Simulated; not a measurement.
# SrHfO3 (Pm-3m): a many-body input that goes wrong, and its mend

What is wrong with this input for SrHfO3 (Pm-3m)?

Main program and level: unnamed code; G0W0 on LDA, plane waves, PAW; PAW set soft_1.

## (1) Starting point

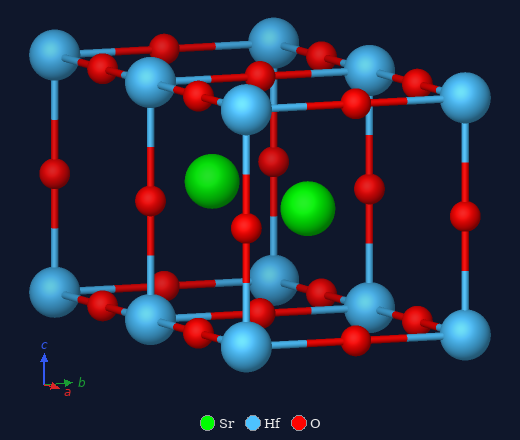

The cell as given, slightly off an axis (strontium green, hafnium blue, oxygen red). 2×1×1 cells are drawn. Some periodic images of atoms are drawn too.

The cell and positions come from the Crystallography Open Database and are kept as given unless a step says otherwise. Spin-orbit coupling is left out unless a step names it.

## (2) First try

input.yaml

```yaml
crystal:
  lattice:
    - [4.1138, 0.0, 0.0]
    - [0.0, 4.1138, 0.0]
    - [0.0, 0.0, 4.1138]
  atoms:
    - { symbol: Sr, position: [0.5, 0.5, 0.5] }
    - { symbol: Hf, position: [0.0, 0.0, 0.0] }
    - { symbol: O, position: [0.5, 0.0, 0.0] }
    - { symbol: O, position: [0.0, 0.5, 0.0] }
    - { symbol: O, position: [0.0, 0.0, 0.5] }
kpoints:
  mp_grid: { grid: [1, 1, 1] }
hamiltonian:
  xc: lda
  pseudopotentials: { kind: paw, paw: { folder: soft_1 }, xc_functional: pbe }
scf:
  occupations: { method: fixed }
gw:
  n_empty_bands: 73
  ecut_chi: 60
  qp_bands: [v2, c2]
  qp_kpoints: band_edges
  screening: { model: contour_deformation }
```

Run with:

```sh
dft run input.yaml --threads 3 --pin off --max-ram 92160MiB --backend cuda --events-out ev --progress --plain --runs-dir out --devices 1 --max-vram 13GiB
```

Numbers of over 12 decimals in the logs are rounded to 6 here.

What it wrote:

```text
GPUs: using 1 of 1 available (devices: 1).
Engine: dft, x86_64-unknown-linux-gnu
Pseudopotentials: kind: paw
Pseudopotential: Sr, paw, valence charge 10, recommended cutoff 420 eV (normal), soft_1/Sr.paw
Pseudopotential: Hf, paw, valence charge 26, recommended cutoff 420 eV (normal), soft_1/Hf.paw
Pseudopotential: O, paw, valence charge 6, recommended cutoff 420 eV (normal), soft_1/O.paw
Functional definition: SPW92
  exchange = slater_x
  correlation = pw_c
device memory: the entry about to start is reckoned to put 0.4 GiB on a device that reports 56.3 GiB free (of which the cap on the GPU budget leaves the run 13.0 GiB)
GPU FFT provider: cuFFT
GPU libraries: cuBLAS 13.8.2, cuFFT 12.4.0, cuSOLVER 12.3.4
Crystal: 5 atoms, lattice volume = 69.619 Å³
Basis set: ecut = 420 eV, 1357 PW (Γ)
Bands: 33, of which v1, the nominal top of the filled ones, is band 27 counted from 1 (26 counted from 0)
Symmetry: 48 space group operations
Space group: Pm-3m (ITA 221), of the structure as read, at distance tolerance 4.1e-5 Å
k-points: 1
Non-local potential: Sr, projectors of the file, l = 0: 3, l = 1: 2, l = 2: 2
Non-local potential: Hf, projectors of the file, l = 0: 3, l = 1: 2, l = 2: 2, l = 3: 3
Non-local potential: O, projectors of the file, l = 0: 2, l = 1: 2, l = 2: 1
PAW form: soft (Blöchl's): semilocal exchange-correlation on the pseudo side does not see the compensation charge
PAW frozen core: Sr, regenerated for the run's functional, and the local potential with it (the file was generated under x = pbe(κ = 0.804, μ = 0.219515), c = pbe(β = 0.066725))
PAW frozen core: Hf, regenerated for the run's functional, and the local potential with it (the file was generated under x = pbe(κ = 0.804, μ = 0.219515), c = pbe(β = 0.066725))
PAW frozen core: O, regenerated for the run's functional, and the local potential with it (the file was generated under x = pbe(κ = 0.804, μ = 0.219515), c = pbe(β = 0.066725))
PAW one-centre angular grid: Sr, 110 points (default); XC on 64 Gauss nodes
PAW one-centre angular grid: Hf, 590 points (default); XC on 64 Gauss nodes
PAW one-centre angular grid: O, 110 points (default); XC on 64 Gauss nodes
Initial density: superposition of atomic densities (chi_scale 0.1, normalization cell, long waves kept (reshape's long-wave potential 0.00 eV rms))
Initial wavefunctions: pseudopotential atomic-orbital guess
GPU buffer pool allocated for 27000 grid points (all kernels)
GPU transforms: local potential and band sums: pruned to the plane-wave sphere, on 25×25×25
Functional: x = slater, c = lda
SCF iter   1: F=—  HF=-20580.832486 eV  |F-HF|=—  |Δ(HF+E_count)|=         —  Δρ=9.87e-2  dr2=5.02e0  ethr=3.10e-3  ⟨swp⟩=5.0  Hψ=115  notcnv=0  defer=3
preconditioner: auto → Resta (q_TF=auto, 2.615 Å⁻¹)  ε∞=5.1  [insulator: Δε(μ)=2.666 eV  Ē_g=15.460 eV  n_scr=18 (ndim 8)  ℏωp=31.5 eV  f_vac=0.000  ε∞_Penn≈5.1]
SCF iter   2: F=—  HF=-20579.630917 eV  |F-HF|=—  |Δ(HF+E_count)|=    1.20e0  Δρ=5.09e-2  dr2=9.39e-1  ethr=3.10e-3  ⟨swp⟩=2.0  Hψ=62  notcnv=0  defer=3
SCF iter   3: F=—  HF=-20579.423149 eV  |F-HF|=—  |Δ(HF+E_count)|=   2.08e-1  Δρ=1.64e-2  dr2=1.23e-1  ethr=1.74e-3  ⟨swp⟩=3.0  Hψ=52  notcnv=0  defer=4
SCF iter   4: F=—  HF=-20579.412478 eV  |F-HF|=—  |Δ(HF+E_count)|=   1.07e-2  Δρ=4.49e-3  dr2=1.05e-2  ethr=2.28e-4  ⟨swp⟩=2.0  Hψ=61  notcnv=0  defer=4
SCF iter   5: F=—  HF=-20579.413271 eV  |F-HF|=—  |Δ(HF+E_count)|=   7.93e-4  Δρ=1.78e-3  dr2=1.34e-3  ethr=1.95e-5  ⟨swp⟩=3.0  Hψ=61  notcnv=0  defer=4
SCF iter   6: F=—  HF=-20579.413084 eV  |F-HF|=—  |Δ(HF+E_count)|=   1.87e-4  Δρ=7.45e-4  dr2=2.59e-4  ethr=2.49e-6  ⟨swp⟩=2.0  Hψ=50  notcnv=0  defer=4
SCF iter   7: F=—  HF=-20579.413188 eV  |F-HF|=—  |Δ(HF+E_count)|=   1.04e-4  Δρ=2.30e-4  dr2=2.67e-5  ethr=4.79e-7  ⟨swp⟩=3.0  Hψ=61  notcnv=0  defer=3
SCF iter   8: F=—  HF=-20579.413201 eV  |F-HF|=—  |Δ(HF+E_count)|=   1.27e-5  Δρ=3.54e-5  dr2=9.01e-7  ethr=4.94e-8  ⟨swp⟩=3.0  Hψ=65  notcnv=0  defer=3
SCF iter   9: F=-20579.413201 eV  HF=-20579.413201 eV  |F-HF|=1.28e-8  |Δ(HF+E_count)|=   1.05e-7  Δρ=4.33e-6  dr2=1.67e-8  ethr=1.85e-10  ⟨swp⟩=11.0  Hψ=158  notcnv=0
SCF 1 converged in 9 iterations: F = -20579.413201 eV  dr2 = 1.67e-8
[...]
device memory: the entry about to start is reckoned to put 0.5 GiB on a device that reports 53.6 GiB free (of which the cap on the GPU budget leaves the run 13.0 GiB)
NSCF: frozen V_eff on 1 k-points
[...]
device memory: the entry about to start is reckoned to put 0.6 GiB on a device that reports 53.6 GiB free (of which the cap on the GPU budget leaves the run 13.0 GiB)
NSCF: frozen V_eff on 1 k-points
G₀W₀ screening: q 1/1
G₀W₀ self-energy: k 1/1
device memory: the entry about to start is reckoned to put 0.3 GiB on a device that reports 53.4 GiB free (of which the cap on the GPU budget leaves the run 13.0 GiB)
NSCF: frozen V_eff on 1 k-points
device memory: the entry about to start is reckoned to put 0.3 GiB on a device that reports 53.7 GiB free (of which the cap on the GPU budget leaves the run 13.0 GiB)
NSCF: frozen V_eff on 1 k-points
device memory: the entry about to start is reckoned to put 0.4 GiB on a device that reports 53.4 GiB free (of which the cap on the GPU budget leaves the run 13.0 GiB)
NSCF: frozen V_eff on 1 k-points
SCF converged after 9 iterations
Free energy (F): -20579.413201 eV
Harris-Foulkes:  -20579.413201 eV  (|F-HF|=1.28e-8)
Internal energy: -20579.413201 eV  (E = F + TS)
E sigma→0 (E₀):  -20579.413201 eV
Fermi energy:    11.401765 eV
--- Per-component energies (eV) ---
  E_band       = -170.992474
  E_kinetic    = 1154.942525
  E_local      = -9535.303231  (includes V_loc(G=0)·N_el)
  E_nonlocal   = 496.313230
  E_hartree    = 4331.155998
  E_xc         = -645.447310
  E_vxc        = -677.425249  (∫ρ·V_xc dr)
  E_paw        = -10520.191444  (= ΣΔE_a)
  E_vpaw       = -271.841786  (= ΣTr[D̂ρ^β])
  E_aug_tail   = 0.002712  (compensation charges beyond the density's cutoff)
  E_ewald      = -5863.927668
  E_core_change = 3.041987  (= ΣΔE_core)
  E_smearing   = -0.000000  (= −TS)
  E_closure    = -0.000000  (closes the sum)
  Σ components = -20579.413201   (vs F -20579.413201, Δ=0.00e0)
--- Band table (eV) ---
  k-point 0: bands = [... 23 lower, 10.6425, 11.4018, 11.4018, 11.4018, 12.6071, 12.6071, 12.6071, 15.0365, ... 2 higher]
--- G₀W₀: contour deformation, 7 samples at zero and on the imaginary axis and 0 off it, 1 q-point, 73 empty bands' worth ---
  eigenvalues of the whole cell's RPA ε∞ on this k-mesh (on a slab, of 1 + 4πα/V) = 141.3803, 141.3803, 141.3803; static W/v taken at q = 0 is 0.007073
  bands read: the sum over 100 bands ends inside a degenerate multiplet in 1 slot, whose members it reads at an even weight; the widest, k=0: bands 100 to 102 (counted from 1) at 1/3 each
  gw.qp_kpoints: band_edges: 1 of 1 stored k-point solved, in 1 pass; an edge of the gap read off the rows below is read off those points alone
    ik  band        ε_KS         Σx   Σc(E_QP)       V_xc       Z   E_QP_lin       E_QP  E_QP is
     0    26     11.4018   -29.0823     6.9454   -22.0303  0.7825    11.2951    11.2953  root
     0    27     11.4018   -29.0823     6.9454   -22.0303  0.7825    11.2951    11.2953  root
     0    28     12.6071    -8.9679    -6.1418   -16.2810  0.8200    13.8110    13.7783  root
     0    29     12.6071    -8.9679    -6.1418   -16.2810  0.8200    13.8110    13.7783  root
```

Wall time 4.4 s (1 × NVIDIA H100 80GB HBM3 (shared by 6 runs) with 3 threads of AMD EPYC 7R13 (Zen 3), shared host); peak memory 1 GiB; 3.9 s of CPU time.

Q: What is the fault?

The run ended normally, though the input holds a fault or crude settings.

The fault: one k-point. One point can't sample the density or the screening of a small cell, and the band edges may lie elsewhere in the zone.

It printed a gap of 2.48 eV, which is an artefact of the settings.

## (3) A better input

G0W0 replaces the xc potential by the self-energy, built once from these orbitals. Only a window of levels is corrected, while the sums run over the empty bands that the input names. This step takes PAW set soft_1 files.

Edit input.yaml of step 2 so:

```diff
@@ -12,3 +12,3 @@
 kpoints:
-  mp_grid: { grid: [1, 1, 1] }
+  mp_grid: { grid: [4, 4, 4] }
 hamiltonian:
@@ -19,4 +19,4 @@
 gw:
-  n_empty_bands: 73
-  ecut_chi: 60
+  n_empty_bands: 290
+  ecut_chi: 150.0
   qp_bands: [v2, c2]
```

What it wrote:

```text
GPUs: using 1 of 1 available (devices: 1).
[...]
GPU FFT provider: cuFFT
GPU libraries: cuBLAS 13.8.2, cuFFT 12.4.0, cuSOLVER 12.3.4
Crystal: 5 atoms, lattice volume = 69.619 Å³
Basis set: ecut = 420 eV, 1357 PW (Γ)
Bands: 33, of which v1, the nominal top of the filled ones, is band 27 counted from 1 (26 counted from 0)
[... 1 set-up line as in the run before ...]
[...]
k-points: 10 of 64
[...]
GPU buffer pool allocated for 27000 grid points (all kernels)
[...]
SCF iter   1: F=—  HF=-20598.510228 eV  |F-HF|=—  |Δ(HF+E_count)|=         —  Δρ=9.21e-2  dr2=4.90e0  ethr=3.10e-3  ⟨swp⟩=5.1  Hψ=1218  notcnv=0  defer=30
[...]
SCF iter   9: F=-20597.121635 eV  HF=-20597.121635 eV  |F-HF|=4.68e-8  |Δ(HF+E_count)|=   3.58e-9  Δρ=8.65e-6  dr2=6.30e-8  ethr=1.85e-10  ⟨swp⟩=10.1  Hψ=1615  notcnv=0
SCF 1 converged in 9 iterations: F = -20597.121635 eV  dr2 = 6.30e-8
[...]
0    26      9.8362   -27.9716     4.5303   -22.7656  0.7618     9.1552     9.1606  root
     0    27      9.8362   -27.9716     4.5303   -22.7656  0.7618     9.1552     9.1606  root
     0    28     13.6639    -9.7614    -4.5721   -15.5334  0.8255    14.8769    14.8638  root
     0    29     13.6639    -9.7614    -4.5721   -15.5334  0.8255    14.8769    14.8638  root
     1    26      9.6996   -27.8594     4.5399   -22.6297  0.7619     9.0041     9.0098  root
     1    27      9.6996   -27.8594     4.5399   -22.6297  0.7619     9.0041     9.0098  root
     1    28     13.9101   -10.0615    -4.6518   -15.9351  0.8231    15.1460    15.1319  root
     1    29     14.9759   -11.3810    -4.5962   -17.2559  0.8086    16.2720    16.2547  root
[...]
9    26     10.0249   -25.6385     4.3014   -20.7402  0.7527     9.4234     9.4278  root
     9    27     10.0249   -25.6385     4.3014   -20.7402  0.7527     9.4234     9.4278  root
     9    28     16.1883    -7.6165    -4.6581   -13.5270  0.8288    17.4566    17.4407  root
     9    29     16.1883    -7.6165    -4.6581   -13.5270  0.8288    17.4566    17.4407  root
[key lines of the parts left out:]
SCF converged after 9 iterations
Free energy (F): -20597.121635 eV
Fermi energy:    10.024861 eV
```

Run time: 20 s. Hardware: 1 × NVIDIA H100 80GB HBM3 (shared by 6 runs) with 3 threads; peak memory 1.2 GiB.

This step gave:

```
bands summed                                 : 317
RPA ε∞ on this mesh (eigenvalues)            : 4.440, 4.440, 4.440
plane waves in the screening matrix          : 257
q-points in the mesh                         : 64
G0W0 gap on the mesh                         : 5.436 eV
k of the valence top                         : -0.5, -0.5, -0.5
k of the conduction bottom                   : 0, 0, 0
starting gap on the mesh                     : 3.639 eV
Z at the valence top                         : 0.7527
Z at the conduction bottom                   : 0.8255
least direct G0W0 gap on the computed points : 5.703 eV
```

The gap on the mesh goes from 3.64 eV to 5.44 eV, a correction of +1.80 eV. Between the two edge states, bare exchange in place of the xc potential would open the gap by 10.67 eV, and correlation takes back 8.87 eV.

## (4) Results

```yaml
first_try: converged after 4.4 s
better_run: G0W0 gap on the mesh 5.44 eV (4×4×4 mesh, 290 empty bands, screening to 150 eV, PAW set soft_1 files)
```

What this shows: The second run differs in: mesh, empty bands and screening cutoff (eV). Bands and cutoff are finite, so the gap is not at the basis limit. The miss can reach some tenths of an eV and take either sign; the mesh is an error of its own. The 4×4×4 mesh is coarse for this cell (its supercell is 16 Å along the shortest edge). The RPA ε∞ on it, from the LDA start, is 4.44; such meshes misread the long-range screening, most where the gap is narrow. This is the ideal cubic cell; many perovskites, halides above all, are cubic only on average, and local tilts or off-centring can widen the gap. The many-body steps are scalar-relativistic: spin-orbit coupling is not in them.

[Paths, hosts, dates, memory and timing lines, banners, echoed tables and standing remarks are left out of the program output.]

[Logs are printed without paths, hosts, clocks, repeated set-up lines and the standing remarks that a program may print on its own settings, such as how far it seeks lower states.]

[Runs of the session that timed out or met a known fault of the program may be left out.]

[Cells called generated may have been cut or substituted from an entry of the Crystallography Open Database or the Materials Project.]

[Hosts, paths, dates, database ids (printed as entryN), source tags and the programs' standing remarks are cut or masked in the printed files.]
